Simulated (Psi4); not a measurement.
# NO2 (nitrogen dioxide) at UPBE0/cc-pVTZ

What is the energy change on altering one bond length of NO2 (nitrogen dioxide) at UPBE0/cc-pVTZ? 

The calculation is run with Psi4 1.11.

2 further runs of the same task are left out: 2 set aside as unsound or not needed.

**Experimental background.**

NIST CCCBDB quotes, for the gas: dipole moment 0.32 D.

The results are compared with them further down.

### Step 1. Starting point

The species is NO2 (3 atoms), meant as a doublet with charge 0. As SMILES, `[O]N=O`. Geometry: relaxed at PBE0-D4/def2-TZVP.

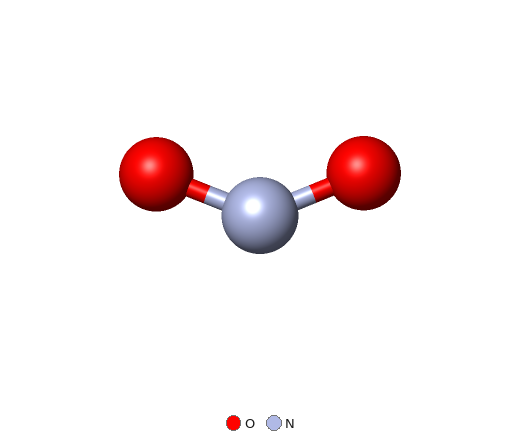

The structure, seen from a chosen angle (oxygen red, nitrogen light blue).

### Step 2. The energy at UPBE0/cc-pVTZ

input.inp

```
memory 2.2 GB

molecule {
  0 2
  O      0.209760    -1.082190     0.000620
  N     -0.265470    -0.009110    -0.145890
  O      0.055690     1.091300     0.145270
  symmetry c1
}

set {
  basis                cc-pVTZ
  reference            uks
  puream               true
  e_convergence        1e-09
  d_convergence        1e-08
  scf_type             pk
  dft_radial_points    99
  dft_spherical_points 590
  maxiter              100
}

result, w = energy("pbe0", return_wfn=True)
oeprop(w, "MAYER_INDICES", "WIBERG_LOWDIN_INDICES", "MULLIKEN_CHARGES")
print_variables()
```

Started as:

```bash
$ psi4 -i input.inp -o input.out -n 1
```

input.out, shortened:

```text
[...]
  Running in c1 symmetry.
[...]
  Nuclear repulsion =   65.620562169471725
[...]
  Multiplicity = 2
[...]
  Nalpha       = 12
  Nbeta        = 11
[...]
    Number of basis functions: 90
[...]
   @UKS iter   1:  -204.87144489567316   -1.49688e-01   5.33298e-03 DIIS/ADIIS
[...]
   @UKS iter  12:  -204.94247960760342   -2.78533e-12   3.54860e-09 DIIS
[...]
   @S^2 Observed:                7.540314079E-01
[...]
    Orbital Energies [Eh]
    ---------------------
    Alpha Occupied:
       1A    -19.319327     2A    -19.319316     3A    -14.631460
       4A     -1.329749     5A     -1.178131     6A     -0.701081
       7A     -0.606558     8A     -0.596074     9A     -0.594765
      10A     -0.402170    11A     -0.395169    12A     -0.298312
    Alpha Virtual:
      13A     -0.075264    14A      0.212846    15A      0.304950
      16A      0.399764    17A      0.409991    18A      0.414195
      19A      0.494838    20A      0.552154    21A      0.593580
      22A      0.602302    23A      0.627127    24A      0.664444
      25A      0.666659    26A      0.916770    27A      0.917436
[...]
  @UKS Final Energy:  -204.94247960760342
   => Energetics <=
    Nuclear Repulsion Energy =             65.6205621694717252
    One-Electron Energy =                -410.0632232824012817
    Two-Electron Energy =                 157.5229758875838968
    DFT Exchange-Correlation Energy =     -18.0227943822577537
    Empirical Dispersion Energy =           0.0000000000000000
    VV10 Nonlocal Energy =                  0.0000000000000000
    Total Energy =                       -204.9424796076034170
[...]
 Multipole Moments:
 ------------------------------------------------------------------------------------
     Multipole            Electronic (a.u.)      Nuclear  (a.u.)        Total (a.u.)
 ------------------------------------------------------------------------------------
 L = 1.  Multiply by 2.5417464519 to convert [e a0] to [Debye]
 Dipole X            :         -0.1360982            0.0022473           -0.1338509
 Dipole Y            :         -0.0041192            0.0000679           -0.0040513
 Dipole Z            :          0.0000000            0.0000000            0.0000000
 Magnitude           :                                                    0.1339122
[...]
  Mulliken Charges: (a.u.)
   Center  Symbol    Alpha    Beta     Spin     Total
       1     O     4.20390  3.94032  0.26358 -0.14422
       2     N     3.59219  3.11936  0.47283  0.28845
       3     O     4.20391  3.94032  0.26358 -0.14423
   Total alpha = 12.00000, Total beta = 11.00000, Total charge = -0.00000
  Mayer Bond Indices:
  Total Bond Index:
  Irrep: 1 Size: 3 x 3
[...]
```

Run time: 11 s. Hardware: 1 thread of AMD EPYC 9R45 (Zen 5), shared host; peak memory 0.74 GiB.

### Step 3. The distorted shape: energy and forces at UPBE0/cc-pVTZ

job.json

```json
{
 "schema_name": "qcschema_input",
 "schema_version": 1,
 "molecule": {
  "schema_name": "qcschema_molecule",
  "schema_version": 2,
  "symbols": ["O", "N", "O"],
  "geometry": [0.21433463, -2.66882808, -0.16387705, -0.68371992, -0.64100077, -0.44074082, 0.10523885, 2.06225812, 0.27452051],
  "molecular_charge": 0,
  "molecular_multiplicity": 2,
  "fix_symmetry": "c1"
 },
 "driver": "gradient",
 "model": {
  "method": "pbe0",
  "basis": "cc-pVTZ"
 },
 "keywords": {
  "reference": "uks",
  "puream": true,
  "e_convergence": 1e-09,
  "d_convergence": 1e-08,
  "scf_type": "pk",
  "dft_radial_points": 99,
  "dft_spherical_points": 590,
  "maxiter": 100,
  "scf_properties": ["MAYER_INDICES", "DIPOLE", "QUADRUPOLE"]
 }
}
```

Started as:

```bash
$ psi4 --qcschema job.json -n 1 --memory 2200MB
```

stdout, shortened:

```text
[...]
  Running in c1 symmetry.
[...]
  Nuclear repulsion =   57.796282827446461
[...]
  Multiplicity = 2
[...]
  Nalpha       = 12
  Nbeta        = 11
[...]
    Number of basis functions: 90
[...]
   @UKS iter   1:  -204.73239913110800   -5.45200e-01   6.49857e-03 DIIS/ADIIS
[...]
   @UKS iter  19:  -204.87274341472767   -3.97904e-12   5.21007e-09 DIIS
[...]
   @S^2 Observed:                7.711123210E-01
[...]
  @UKS Final Energy:  -204.87274341472767
   => Energetics <=
    Nuclear Repulsion Energy =             57.7962828274464613
    One-Electron Energy =                -394.7620718367442123
    Two-Electron Energy =                 149.9548422557056142
    DFT Exchange-Correlation Energy =     -17.8617966611355534
    Empirical Dispersion Energy =           0.0000000000000000
    VV10 Nonlocal Energy =                  0.0000000000000000
    Total Energy =                       -204.8727434147276654
[...]
 Multipole Moments:
 ------------------------------------------------------------------------------------
     Multipole            Electronic (a.u.)      Nuclear  (a.u.)        Total (a.u.)
 ------------------------------------------------------------------------------------
 L = 1.  Multiply by 2.5417464519 to convert [e a0] to [Debye]
 Dipole X            :         -0.0728552            0.0025599           -0.0702953
 Dipole Y            :         -0.4919274            0.0008877           -0.4910397
 Dipole Z            :         -0.0000000           -0.0000000           -0.0000000
 Magnitude           :                                                    0.4960458
 L = 2.  Multiply by 1.3450342976 to convert [e a0^2] to [Debye ang]
 Quadrupole XX       :        -16.3125718            4.7105440          -11.6020279
 Quadrupole XY       :         -3.5282304            3.7879768            0.2597464
[...]
  -Total Gradient:
     Atom            X                  Y                   Z
    ------   -----------------  -----------------  -----------------
       1        0.017418024142    -0.082906735018    -0.000000000000
       2       -0.043664519163    -0.025410948055    -0.000000000000
       3        0.026243883109     0.108316491732    -0.000000000000
[...]
```

The result, in JSON:

```text
{
 "driver": "gradient",
 "model": {
  "method": "pbe0",
  "basis": "cc-pVTZ"
 },
 "success": true,
 "return_result": [0.017418024141574284, -0.08290673501752827, -4.400079283385187e-15, -0.043664519162754906, -0.0254109480548127, -1.5245380706772923e-14, 0.026243883109066626, 0.10831649173218574, -1.9937776071115103e-15],
 "properties": {
  "calcinfo_nbasis": 90,
  "calcinfo_nmo": 90,
  "calcinfo_nalpha": 12,
  "calcinfo_nbeta": 11,
  "calcinfo_natom": 3,
  "nuclear_repulsion_energy": 57.79628282744646,
  "return_energy": -204.87274341472767,
  "return_gradient": [0.017418024141574284, -0.08290673501752827, -4.400079283385187e-15, -0.043664519162754906, -0.0254109480548127, -1.5245380706772923e-14, 0.026243883109066626, 0.10831649173218574, -1.9937776071115103e-15],
  "scf_one_electron_energy": -394.7620718367442,
  "scf_two_electron_energy": 149.9548422557056,
  "scf_xc_energy": -17.861796661135553,
  "scf_dipole_moment": [-0.07029527416480305, -0.49103968812190374, -3.645002702847986e-15],
  "scf_total_energy": -204.87274341472767,
  "scf_total_gradient": [0.017418024141574284, -0.08290673501752827, -4.400079283385187e-15, -0.043664519162754906, -0.0254109480548127, -1.5245380706772923e-14, 0.026243883109066626, 0.10831649173218574, -1.9937776071115103e-15],
  "scf_iterations": 19
 }
}
```

Run time: 20 s. Hardware: 1 thread of AMD EPYC 9R45 (Zen 5), shared host; peak memory 0.73 GiB.

### Step 4. Outcome

Level: UPBE0/cc-pVTZ.

| quantity | value |
| --- | --- |
| first shape: total energy | -204.94248 Eh |
| first shape: dipole moment | 0.34 D |
| first shape: HOMO energy (highest over α and β) | -8.12 eV |
| first shape: LUMO energy (lowest over α and β) | -3.47 eV |
| first shape: ⟨S²⟩ | 0.754 |
| distorted shape: total energy | -204.87274 Eh |
| distorted shape: dipole moment | 1.26 D |
| distorted shape: HOMO energy (highest over α and β) | -9.10 eV |
| distorted shape: LUMO energy (lowest over α and β) | -4.38 eV |
| distorted shape: ⟨S²⟩ | 0.771 |
| distorted shape: largest force on an atom | 5.731 eV/Å |
| energy change with the N2–O3 bond stretched from 1.183 to 1.538 Å | 1.898 eV |

With the N2–O3 bond stretched from 1.183 to 1.538 Å the energy rises by 1.90 eV (44 kcal/mol). Mulliken charges (first shape) run from -0.14 on O3 to +0.29 on N2. The measured dipole moment is 0.32 D (NIST CCCBDB); the computed value is 0.02 D (6 %) too high.
